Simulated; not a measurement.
# Li₅Ga₄: crystal structure

Li₅Ga₄ (space group P3̄m1, No. 164), a = 4.310 Å and c = 8.155 Å. The picture shows the structure after relaxing cell and atoms with PBEsol.

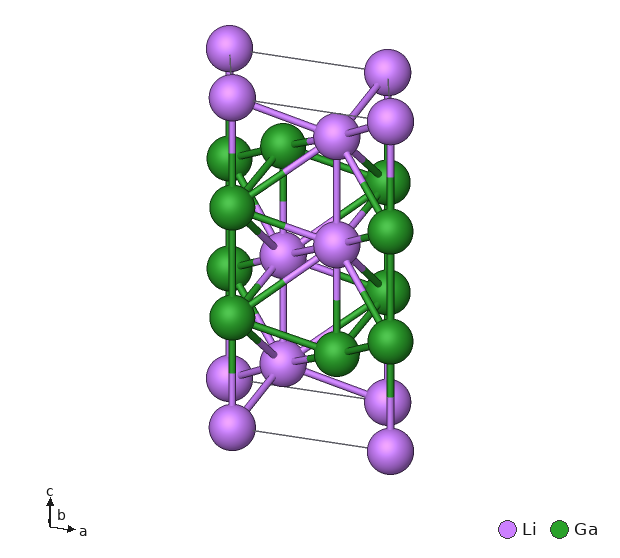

Of the 5 Li atoms in the cell, 2 have seven Li and seven Ga neighbours, 2.63–3.15 Å away. 2 have four Li and four Ga neighbours, 2.63–2.70 Å away, at the corners of a cube. The other 1 has six Li and two Ga neighbours, 2.67–2.72 Å away, at the corners of a cube. Of the 4 Ga atoms in the cell, 2 have five Li and three Ga neighbours, 2.63–2.78 Å away, at the corners of a cube. The other 2 have ten Li and four Ga neighbours, eight at 2.65–2.72 Å and six at 3.04–3.07 Å.

The conventional cell holds 1 formula unit in 131.2 Å³, which makes a density of 3.97 g/cm³. The run says nothing on whether this crystal structure is the stable one.

The run (cell relaxation, PBEsol, Li5Ga4, 9 atoms, k-mesh 10×10×5, cutoff 420 eV) took 81 s on 1 thread of Arm Neoverse V1, shared host.
